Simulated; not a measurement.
Run report: CH5F2O (charge +1), molecular dynamics

CH5F2O, charge +1, computed with RKS PBE0-D4/def2-SVP.

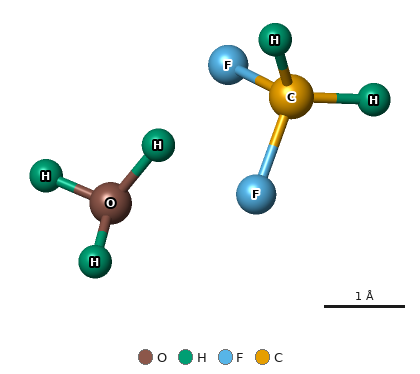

Figure 1. The structure as given in the input (ball-and-stick view, seen at a tilt). Bond lengths as drawn: C–F 1.34 to 1.42 Å, C–H 1.09 Å and H–O 0.97 to 1.03 Å.

Input file
```yaml
crystal:
  periodic: [false, false, false]
  atoms:
    - {symbol: O, position_ang: [0.056057, -0.121822, -1.826987]}
    - {symbol: H, position_ang: [0.316201, 0.194949, -0.881766]}
    - {symbol: H, position_ang: [0.152370, 0.559392, -2.514241]}
    - {symbol: H, position_ang: [-0.820037, -0.544096, -1.855281]}
    - {symbol: F, position_ang: [-0.918841, -0.754983, 0.963180]}
    - {symbol: C, position_ang: [0.057378, -0.029947, 1.523231]}
    - {symbol: F, position_ang: [0.717023, 0.605476, 0.442117]}
    - {symbol: H, position_ang: [-0.352886, 0.763489, 2.145223]}
    - {symbol: H, position_ang: [0.792634, -0.672458, 2.004523]}
basis:
  gaussian: {orbitals: def2-SVP}
total_charge: 1
hamiltonian: {xc: pbe0, dispersion: d4}
md: {n_steps: 40, timestep: 0.25, temperature: 700, ensemble: nve, seed: 581, initial_velocities: maxwell_boltzmann}
```

Hardware: 4 threads of Arm Neoverse V2, 23 GiB of memory available, shared host.

Command:
```bash
dft run in.yaml --threads 4 --pin off --events-out ev --progress --plain --max-ram 9574MiB
```

Output
```
Functional definition: PBE0
  name "PBE0"
  cite "Adamo & Barone, J. Chem. Phys. 110, 6158 (1999) doi:10.1063/1.478522"
  cite "Perdew, Burke & Ernzerhof, Phys. Rev. Lett. 77, 3865 (1996) doi:10.1103/PhysRevLett.77.3865"
  parent pbe
  parameter a = 0.25
  parameter kappa = 0.804
  parameter beta = 0.06672455060314922
  exchange = (1 - a)*pbe_x(kappa = kappa, mu = beta*pi^2/3) + a*exact_x
  correlation = pbe_c(beta = beta)
868 factors; integrals over basis functions are off by at most 2.4e-4 eV
mean field evaluation 1: about -8568.1863 eV, gradient 7.1e1 eV
mean field evaluation 2: about -8565.6884 eV, gradient 8.2e1 eV
mean field evaluation 4: about -8575.9518 eV, gradient 1.8e0 eV
mean field evaluation 8: about -8575.9840 eV, gradient 4.7e-2 eV
mean field -8575.98397506 eV, -315.1615980728 hartree, gradient 2.9e-5 eV, S^2 0.000000; 0 other end points of the search recorded, 0 dependent functions left out
the calculation of the forces begins
reference -8575.98399496 eV, -315.1615988042 hartree; 18, 18 occupied and 63, 63 virtual orbitals, 868 factors
md step     0: t =     0.00 fs  T =   700.0 K  F+E_penalty+E_count = -8576.04140432 eV  E_kin = 0.633374 eV  conserved = -8575.40803032 eV  (23 SCF iters)
these checks for a lower state are left out or cut short: starts, cluster_reference, orbital_swaps, neighbouring_geometries, increment
868 factors; integrals over basis functions are off by at most 2.4e-4 eV
mean field evaluation 16: about -8575.9527 eV, gradient 2.1e-3 eV
mean field -8575.97958027 eV, -315.1614365671 hartree, gradient 1.2e-5 eV, S^2 0.000000; 0 other end points of the search recorded, 0 dependent functions left out
the calculation of the forces begins
reference -8575.97960016 eV, -315.1614372981 hartree; 18, 18 occupied and 63, 63 virtual orbitals, 868 factors
md step     1: t =     0.25 fs  T =   695.2 K  F+E_penalty+E_count = -8576.03707004 eV  E_kin = 0.629056 eV  conserved = -8575.40801419 eV  (30 SCF iters)
[... from here on the SCF iterations and repeated set-up lines of each step are left out, up to the last step ...]
md step     2: t =     0.50 fs  T =   680.4 K  F+E_penalty+E_count = -8576.02362251 eV  E_kin = 0.615675 eV  conserved = -8575.40794753 eV  (30 SCF iters)
md step     3: t =     0.75 fs  T =   656.8 K  F+E_penalty+E_count = -8576.00215162 eV  E_kin = 0.594316 eV  conserved = -8575.40783545 eV  (30 SCF iters)
md step     4: t =     1.00 fs  T =   626.4 K  F+E_penalty+E_count = -8575.97445204 eV  E_kin = 0.566762 eV  conserved = -8575.40769049 eV  (30 SCF iters)
md step     5: t =     1.25 fs  T =   591.6 K  F+E_penalty+E_count = -8575.94282724 eV  E_kin = 0.535297 eV  conserved = -8575.40753055 eV  (30 SCF iters)
md step     6: t =     1.50 fs  T =   555.3 K  F+E_penalty+E_count = -8575.90980854 eV  E_kin = 0.502432 eV  conserved = -8575.40737647 eV  (30 SCF iters)
md step     7: t =     1.75 fs  T =   520.1 K  F+E_penalty+E_count = -8575.87782893 eV  E_kin = 0.470580 eV  conserved = -8575.40724861 eV  (30 SCF iters)
md step     8: t =     2.00 fs  T =   488.2 K  F+E_penalty+E_count = -8575.84890820 eV  E_kin = 0.441746 eV  conserved = -8575.40716241 eV  (30 SCF iters)
md step     9: t =     2.25 fs  T =   461.2 K  F+E_penalty+E_count = -8575.82441118 eV  E_kin = 0.417286 eV  conserved = -8575.40712500 eV  (30 SCF iters)
md step    10: t =     2.50 fs  T =   439.6 K  F+E_penalty+E_count = -8575.80492873 eV  E_kin = 0.397793 eV  conserved = -8575.40713616 eV  (30 SCF iters)
md step    11: t =     2.75 fs  T =   423.4 K  F+E_penalty+E_count = -8575.79029207 eV  E_kin = 0.383106 eV  conserved = -8575.40718608 eV  (29 SCF iters)
md step    12: t =     3.00 fs  T =   411.6 K  F+E_penalty+E_count = -8575.77971643 eV  E_kin = 0.372456 eV  conserved = -8575.40726018 eV  (30 SCF iters)
md step    13: t =     3.25 fs  T =   403.0 K  F+E_penalty+E_count = -8575.77202435 eV  E_kin = 0.364682 eV  conserved = -8575.40734225 eV  (30 SCF iters)
md step    14: t =     3.50 fs  T =   396.2 K  F+E_penalty+E_count = -8575.76589697 eV  E_kin = 0.358479 eV  conserved = -8575.40741788 eV  (30 SCF iters)
md step    15: t =     3.75 fs  T =   389.7 K  F+E_penalty+E_count = -8575.76010121 eV  E_kin = 0.352625 eV  conserved = -8575.40747638 eV  (25 SCF iters)
md step    16: t =     4.00 fs  T =   382.6 K  F+E_penalty+E_count = -8575.75365906 eV  E_kin = 0.346147 eV  conserved = -8575.40751233 eV  (30 SCF iters)
md step    17: t =     4.25 fs  T =   374.0 K  F+E_penalty+E_count = -8575.74594140 eV  E_kin = 0.338417 eV  conserved = -8575.40752454 eV  (30 SCF iters)
md step    18: t =     4.50 fs  T =   363.8 K  F+E_penalty+E_count = -8575.73669181 eV  E_kin = 0.329176 eV  conserved = -8575.40751565 eV  (30 SCF iters)
md step    19: t =     4.75 fs  T =   352.0 K  F+E_penalty+E_count = -8575.72599277 eV  E_kin = 0.318503 eV  conserved = -8575.40749015 eV  (29 SCF iters)
md step    20: t =     5.00 fs  T =   339.0 K  F+E_penalty+E_count = -8575.71419691 eV  E_kin = 0.306743 eV  conserved = -8575.40745375 eV  (28 SCF iters)
md step    21: t =     5.25 fs  T =   325.4 K  F+E_penalty+E_count = -8575.70184101 eV  E_kin = 0.294429 eV  conserved = -8575.40741200 eV  (29 SCF iters)
md step    22: t =     5.50 fs  T =   311.9 K  F+E_penalty+E_count = -8575.68956059 eV  E_kin = 0.282191 eV  conserved = -8575.40736948 eV  (30 SCF iters)
md step    23: t =     5.75 fs  T =   299.2 K  F+E_penalty+E_count = -8575.67801611 eV  E_kin = 0.270687 eV  conserved = -8575.40732958 eV  (30 SCF iters)
md step    24: t =     6.00 fs  T =   287.9 K  F+E_penalty+E_count = -8575.66783629 eV  E_kin = 0.260541 eV  conserved = -8575.40729480 eV  (30 SCF iters)
md step    25: t =     6.25 fs  T =   278.9 K  F+E_penalty+E_count = -8575.65957820 eV  E_kin = 0.252312 eV  conserved = -8575.40726638 eV  (29 SCF iters)
md step    26: t =     6.50 fs  T =   272.4 K  F+E_penalty+E_count = -8575.65370273 eV  E_kin = 0.246458 eV  conserved = -8575.40724512 eV  (30 SCF iters)
md step    27: t =     6.75 fs  T =   268.9 K  F+E_penalty+E_count = -8575.65055852 eV  E_kin = 0.243327 eV  conserved = -8575.40723169 eV  (30 SCF iters)
md step    28: t =     7.00 fs  T =   268.7 K  F+E_penalty+E_count = -8575.65036876 eV  E_kin = 0.243142 eV  conserved = -8575.40722695 eV  (30 SCF iters)
md step    29: t =     7.25 fs  T =   271.9 K  F+E_penalty+E_count = -8575.65321609 eV  E_kin = 0.245984 eV  conserved = -8575.40723210 eV  (30 SCF iters)
md step    30: t =     7.50 fs  T =   278.3 K  F+E_penalty+E_count = -8575.65902422 eV  E_kin = 0.251776 eV  conserved = -8575.40724855 eV  (29 SCF iters)
md step    31: t =     7.75 fs  T =   287.6 K  F+E_penalty+E_count = -8575.66753860 eV  E_kin = 0.260262 eV  conserved = -8575.40727704 eV  (29 SCF iters)
md step    32: t =     8.00 fs  T =   299.5 K  F+E_penalty+E_count = -8575.67831568 eV  E_kin = 0.270998 eV  conserved = -8575.40731758 eV  (25 SCF iters)
md step    33: t =     8.25 fs  T =   313.2 K  F+E_penalty+E_count = -8575.69072917 eV  E_kin = 0.283361 eV  conserved = -8575.40736777 eV  (30 SCF iters)
md step    34: t =     8.50 fs  T =   327.8 K  F+E_penalty+E_count = -8575.70400793 eV  E_kin = 0.296585 eV  conserved = -8575.40742325 eV  (29 SCF iters)
md step    35: t =     8.75 fs  T =   342.4 K  F+E_penalty+E_count = -8575.71730866 eV  E_kin = 0.309832 eV  conserved = -8575.40747690 eV  (30 SCF iters)
md step    36: t =     9.00 fs  T =   356.2 K  F+E_penalty+E_count = -8575.72982399 eV  E_kin = 0.322304 eV  conserved = -8575.40752041 eV  (30 SCF iters)
md step    37: t =     9.25 fs  T =   368.4 K  F+E_penalty+E_count = -8575.74090887 eV  E_kin = 0.333363 eV  conserved = -8575.40754610 eV  (30 SCF iters)
md step    38: t =     9.50 fs  T =   378.7 K  F+E_penalty+E_count = -8575.75019808 eV  E_kin = 0.342650 eV  conserved = -8575.40754857 eV  (30 SCF iters)
md step    39: t =     9.75 fs  T =   387.0 K  F+E_penalty+E_count = -8575.75768270 eV  E_kin = 0.350155 eV  conserved = -8575.40752730 eV  (30 SCF iters)
these checks for a lower state are left out or cut short: starts, cluster_reference, orbital_swaps, neighbouring_geometries, increment
868 factors; integrals over basis functions are off by at most 3.0e-4 eV
mean field evaluation 320: about -8575.7053 eV, gradient 1.4e-1 eV
mean field -8575.70529315 eV, -315.1513567013 hartree, gradient 1.1e-5 eV, S^2 0.000000; 0 other end points of the search recorded, 0 dependent functions left out
the calculation of the forces begins
reference -8575.70531249 eV, -315.1513574121 hartree; 18, 18 occupied and 63, 63 virtual orbitals, 868 factors
868 factors; integrals over basis functions are off by at most 3.0e-4 eV
mean field -8575.70529315 eV, -315.1513567013 hartree, gradient 1.1e-5 eV, S^2 0.000000; 1 other end points of the search recorded, 0 dependent functions left out
the calculation of the forces begins
reference -8575.70531249 eV, -315.1513574121 hartree; 18, 18 occupied and 63, 63 virtual orbitals, 868 factors
md step    40: t =    10.00 fs  T =   393.7 K  F+E_penalty+E_count = -8575.76371263 eV  E_kin = 0.356225 eV  conserved = -8575.40748771 eV  (25 SCF iters)
```

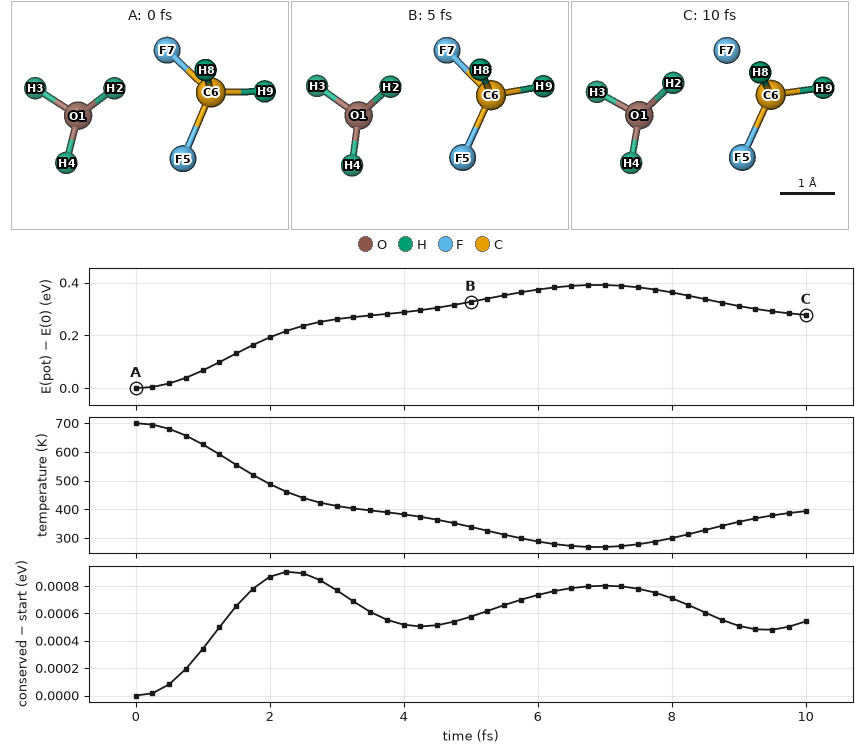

Figure 2. Frames of the molecular dynamics (ball-and-stick, seen at a tilt) above the curves, on which the letters mark them. The trajectory kept here has 41 frames over 10 fs. The temperature starts at 700 K, ranges from 269 to 700 K and averages 317 K over the second half. The potential energy ends 0.278 eV above its first value. The conserved quantity stays within 0.00091 eV. After an unweighted best fit of the last frame on the first, the root-mean-square displacement is 0.09 Å, and H2 has moved furthest (0.18 Å).

```
Total energy: -8575.76373197 eV, -315.1535042886 hartree
Atom 0 at     0.032906    -0.103883    -1.761839 Å, force     1.435774     0.852211     1.477797 eV/Å
Atom 1 at     0.257653     0.356069    -0.772222 Å, force     0.094851    -0.705167    -0.685886 eV/Å
Atom 2 at     0.145308     0.469738    -2.517352 Å, force     0.007963     0.491914    -0.786449 eV/Å
Atom 3 at    -0.763814    -0.606851    -1.797958 Å, force    -1.414263    -0.815321    -0.145951 eV/Å
Atom 4 at    -0.880887    -0.752538     0.927532 Å, force    -1.004690    -1.014731    -0.038907 eV/Å
Atom 5 at    -0.013341    -0.031717     1.555427 Å, force     1.355670     0.827361    -1.982907 eV/Å
Atom 6 at     0.749708     0.581614     0.395696 Å, force    -0.506730     0.202961     1.016212 eV/Å
Atom 7 at    -0.455666     0.792570     2.079323 Å, force    -0.295420     0.772351     0.518432 eV/Å
Atom 8 at     0.783544    -0.570223     2.035815 Å, force     0.326845    -0.611578     0.627661 eV/Å
Dipole moment:    -0.179028     0.175695    -0.681088 e Å
```

Trajectory as extended XYZ (Å, eV, eV/Å), 11 of the 41 frames kept, from step=0 to step=40
```
9
Properties=species:S:1:pos:R:3:forces:R:3 step=0 time_fs=0.0 energy=-8576.04140 temperature=700.0
O     0.0561   -0.1218   -1.8270    0.1201  -0.0928   0.0888
H     0.3162    0.1949   -0.8818    0.0399   0.0305   0.0284
H     0.1524    0.5594   -2.5142   -0.0021   0.1144  -0.1007
H    -0.8200   -0.5441   -1.8553   -0.1432  -0.0514   0.0068
F    -0.9188   -0.7550    0.9632    0.1798   0.1392   0.0468
C     0.0574   -0.0299    1.5232   -0.2432  -0.1442  -0.5837
F     0.7170    0.6055    0.4421   -0.0943  -0.0699   0.0880
H    -0.3529    0.7635    2.1452   -0.0871   0.2386   0.2312
H     0.7926   -0.6725    2.0045    0.2301  -0.1645   0.1943
9
Properties=species:S:1:pos:R:3:forces:R:3 step=4 time_fs=1.0 energy=-8575.97445 temperature=626.4
O     0.0523   -0.1198   -1.8211    1.1596  -0.2475   0.3001
H     0.2913    0.2100   -0.8997    0.3447   0.2075   0.7629
H     0.1671    0.5485   -2.4939   -0.0364   0.6667  -0.8520
H    -0.7919   -0.5490   -1.8298   -1.4277  -0.6383  -0.2059
F    -0.9131   -0.7528    0.9600   -0.1550  -0.1952  -0.0169
C     0.0444   -0.0364    1.5283    0.2383   1.0187  -0.3390
F     0.7214    0.6031    0.4365   -0.2879  -0.1048   0.2366
H    -0.3747    0.7967    2.1422    0.2643  -0.5650  -0.1807
H     0.8183   -0.6569    1.9899   -0.0998  -0.1419   0.2948
9
Properties=species:S:1:pos:R:3:forces:R:3 step=8 time_fs=2.0 energy=-8575.84891 temperature=488.2
O     0.0492   -0.1179   -1.8150    1.6009  -0.3297   0.2687
H     0.2696    0.2269   -0.9104    0.5665   0.3550   1.3178
H     0.1815    0.5437   -2.4815   -0.1074   0.8575  -1.2362
H    -0.7769   -0.5598   -1.8063   -1.9959  -0.9071  -0.3667
F    -0.9074   -0.7507    0.9569   -0.5102  -0.5356  -0.1029
C     0.0317   -0.0421    1.5331    0.8735   1.8837  -0.1309
F     0.7257    0.6006    0.4310   -0.4426  -0.1038   0.3444
H    -0.3941    0.8246    2.1376    0.5006  -1.1496  -0.4300
H     0.8430   -0.6427    1.9781   -0.4853  -0.0705   0.3358
9
Properties=species:S:1:pos:R:3:forces:R:3 step=12 time_fs=3.0 energy=-8575.77972 temperature=411.6
O     0.0470   -0.1162   -1.8088    1.1295  -0.3483   0.0902
H     0.2532    0.2472   -0.9089    0.6318   0.3501   1.4037
H     0.1947    0.5467   -2.4805   -0.2703   0.5144  -1.0403
H    -0.7801   -0.5788   -1.7863   -1.4044  -0.5548  -0.4932
F    -0.9019   -0.7488    0.9537   -0.8537  -0.8539  -0.1972
C     0.0197   -0.0463    1.5379    1.5578   2.3886  -0.0480
F     0.7298    0.5981    0.4257   -0.5502  -0.0677   0.4165
H    -0.4089    0.8418    2.1291    0.5904  -1.4211  -0.4880
H     0.8630   -0.6291    1.9694   -0.8309  -0.0072   0.3564
9
Properties=species:S:1:pos:R:3:forces:R:3 step=16 time_fs=4.0 energy=-8575.75366 temperature=382.6
O     0.0455   -0.1147   -1.8025    0.2368  -0.2359  -0.0103
H     0.2428    0.2706   -0.8943    0.5585   0.1508   0.9987
H     0.2053    0.5544   -2.4891   -0.4909  -0.1448  -0.4525
H    -0.7962   -0.6028   -1.7710   -0.1951   0.1744  -0.5954
F    -0.8969   -0.7474    0.9504   -1.1461  -1.1206  -0.2792
C     0.0089   -0.0485    1.5425    2.1628   2.5290  -0.1406
F     0.7336    0.5956    0.4206   -0.6110  -0.0033   0.4585
H    -0.4180    0.8457    2.1160    0.5346  -1.3563  -0.3664
H     0.8752   -0.6156    1.9642   -1.0494   0.0067   0.3874
9
Properties=species:S:1:pos:R:3:forces:R:3 step=20 time_fs=5.0 energy=-8575.71420 temperature=339.0
O     0.0441   -0.1133   -1.7962   -0.4758   0.0023   0.0407
H     0.2377    0.2955   -0.8703    0.4329  -0.1536   0.3789
H     0.2113    0.5608   -2.5021   -0.6800  -0.7576   0.1628
H    -0.8144   -0.6252   -1.7614    0.8551   0.8337  -0.6539
F    -0.8925   -0.7465    0.9469   -1.3524  -1.3094  -0.3279
C    -0.0002   -0.0488    1.5470    2.6051   2.3018  -0.4492
F     0.7370    0.5931    0.4158   -0.6330   0.0774   0.4826
H    -0.4222    0.8368    2.0995    0.3353  -0.9473  -0.0779
H     0.8775   -0.6022    1.9627   -1.0872  -0.0474   0.4439
9
Properties=species:S:1:pos:R:3:forces:R:3 step=24 time_fs=6.0 energy=-8575.66784 temperature=287.9
O     0.0425   -0.1119   -1.7899   -0.8000   0.2549   0.1879
H     0.2367    0.3188   -0.8427    0.3237  -0.4402  -0.1668
H     0.2108    0.5601   -2.5136   -0.7704  -1.0996   0.5571
H    -0.8247   -0.6399   -1.7579    1.3996   1.1878  -0.6537
F    -0.8888   -0.7464    0.9433   -1.4524  -1.4047  -0.3304
C    -0.0071   -0.0473    1.5512    2.8493   1.7415  -0.9804
F     0.7402    0.5906    0.4112   -0.6282   0.1583   0.5103
H    -0.4233    0.8191    2.0824    0.0067  -0.2275   0.3475
H     0.8696   -0.5892    1.9655   -0.9283  -0.1704   0.5287
9
Properties=species:S:1:pos:R:3:forces:R:3 step=28 time_fs=7.0 energy=-8575.65037 temperature=268.7
O     0.0404   -0.1104   -1.7834   -0.7305   0.4462   0.4026
H     0.2388    0.3380   -0.8164    0.2485  -0.6418  -0.5194
H     0.2030    0.5491   -2.5201   -0.7348  -1.0996   0.6316
H    -0.8221   -0.6434   -1.7607    1.3835   1.1748  -0.5922
F    -0.8858   -0.7469    0.9396   -1.4465  -1.4064  -0.2879
C    -0.0118   -0.0443    1.5546    2.8647   1.0220  -1.6378
F     0.7430    0.5881    0.4068   -0.6079   0.2216   0.5662
H    -0.4243    0.7993    2.0686   -0.3775   0.6295   0.8053
H     0.8528   -0.5779    1.9734   -0.5993  -0.3463   0.6316
9
Properties=species:S:1:pos:R:3:forces:R:3 step=32 time_fs=8.0 energy=-8575.67832 temperature=299.5
O     0.0379   -0.1086   -1.7768   -0.2606   0.5904   0.7154
H     0.2434    0.3512   -0.7951    0.1957  -0.7461  -0.6895
H     0.1883    0.5279   -2.5207   -0.5708  -0.7613   0.3650
H    -0.8067   -0.6361   -1.7691    0.8042   0.7745  -0.4745
F    -0.8835   -0.7481    0.9356   -1.3524  -1.3289  -0.2142
C    -0.0143   -0.0405    1.5566    2.5949   0.4959  -2.1767
F     0.7455    0.5858    0.4027   -0.5795   0.2529   0.6669
H    -0.4289    0.7854    2.0624   -0.6471   1.2547   1.0848
H     0.8304   -0.5700    1.9873   -0.1843  -0.5321   0.7228
9
Properties=species:S:1:pos:R:3:forces:R:3 step=36 time_fs=9.0 energy=-8575.72982 temperature=356.2
O     0.0352   -0.1065   -1.7696    0.5748   0.7386   1.1314
H     0.2498    0.3572   -0.7802    0.1482  -0.7631  -0.7295
H     0.1682    0.4995   -2.5181   -0.3017  -0.1595  -0.1855
H    -0.7839   -0.6215   -1.7820   -0.2662   0.0225  -0.3180
F    -0.8819   -0.7500    0.9316   -1.1965  -1.1926  -0.1272
C    -0.0146   -0.0363    1.5569    2.0363   0.4630  -2.3182
F     0.7478    0.5837    0.3990   -0.5456   0.2455   0.8174
H    -0.4394    0.7830    2.0663   -0.6222   1.2955   0.9847
H     0.8062   -0.5670    2.0080    0.1729  -0.6499   0.7449
9
Properties=species:S:1:pos:R:3:forces:R:3 step=40 time_fs=10.0 energy=-8575.76371 temperature=393.7
O     0.0329   -0.1039   -1.7618    1.4358   0.8522   1.4778
H     0.2577    0.3561   -0.7722    0.0949  -0.7052  -0.6859
H     0.1453    0.4697   -2.5174    0.0080   0.4919  -0.7864
H    -0.7638   -0.6069   -1.7980   -1.4143  -0.8153  -0.1460
F    -0.8809   -0.7525    0.9275   -1.0047  -1.0147  -0.0389
C    -0.0133   -0.0317    1.5554    1.3557   0.8274  -1.9829
F     0.7497    0.5816    0.3957   -0.5067   0.2030   1.0162
H    -0.4557    0.7926    2.0793   -0.2954   0.7724   0.5184
H     0.7835   -0.5702    2.0358    0.3268  -0.6116   0.6277
```

Key numbers

```csv
quantity,value
outcome,finished
mean temperature over the second half,317 K
trajectory,"40 steps, 10 fs"
ensemble,nve
temperature in the input,700 K
time step,0.25 fs
potential energy (last step),−8575.7637 eV
mean-field energy (last step),−8575.7053 eV
dispersion energy (last step),−0.0584 eV
SCF solution under orbital rotations (last step),stable
largest force (length of the vector) (last step),2.541 eV/Å
wall time,30 s (CPU time 1.8 min)
peak memory,0.46 GiB
```

So short a trajectory is not equilibrated.
